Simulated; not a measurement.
# Magnetic order in a calculation of EuPd₂As₂

EuPd₂As₂ in the triclinic space group P1̄. Collinear spins, PBEsol+U. Red arrows stand for moments up, blue ones for moments down; the arrows' direction in space is only a way to draw them. Other atoms are drawn small. Thin lines mark a cell that repeats in the calculation.

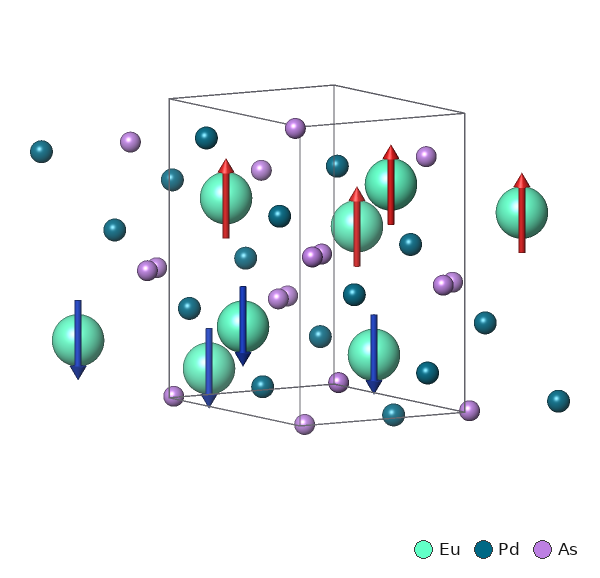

The Eu atoms carry 6.92 μB each, as the program attributes them to the atoms. Counted once each, as many moments point up as down, so the order is antiferromagnetic; the picture shows some atoms more than once. Seen from any one Eu atom, of the 4 Eu at 4.33 Å, 2 are parallel and 2 antiparallel; of the 8 Eu at 6.00 Å, 4 are parallel and 4 antiparallel; all four Eu at 6.12 Å are antiparallel. One run doesn't tell whether another order has a lower energy.

Cost of the run (SCF, PBEsol+U, spin-polarised, EuAs2Pd2, 10 atoms, k-mesh 10×5×8, cutoff 420 eV): 2.4 min of wall time on 4 threads of Arm Neoverse V1, shared host.
